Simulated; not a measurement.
# The band structure of ZrO₂, by shell

ZrO₂, tetragonal, space group P4₂/nmc (No. 137); a = 3.596 Å and c = 5.177 Å. Calculated with the PBE functional (a plane-wave cutoff of 420 eV and 8 × 8 × 6 k-points). The size of the dots shows how much of each state lies on each shell, as shares of the weight projected on atoms.

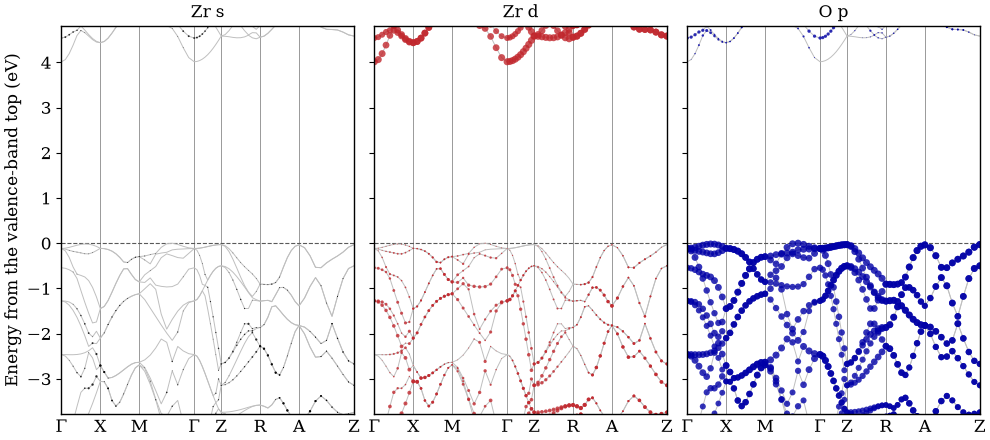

At the valence-band top, between Γ and M (about 40 % of the way from Γ), 98 % of the weight lies on O p and 2 % on Zr d. At the conduction-band bottom, at Γ, nearly all of the weight lies on Zr d. On the lines shown, the highest filled state is between Γ and M (about 40 % of the way from Γ), the lowest empty one at Γ. The gap between them is 4.01 eV and indirect; the smallest vertical gap is 4.13 eV, at Γ. Gaps from PBE tend to fall short of measured ones, often by a third or more. Pure ZrO₂ takes this form only at high temperature.

The run (SCF, bands and DOS, PBE, ZrO2, 6 atoms, k-mesh 8×8×6, cutoff 420 eV, dense mesh 12×12×8) took 12 s on 4 threads of Intel Xeon Platinum 8488C (Sapphire Rapids), shared host.
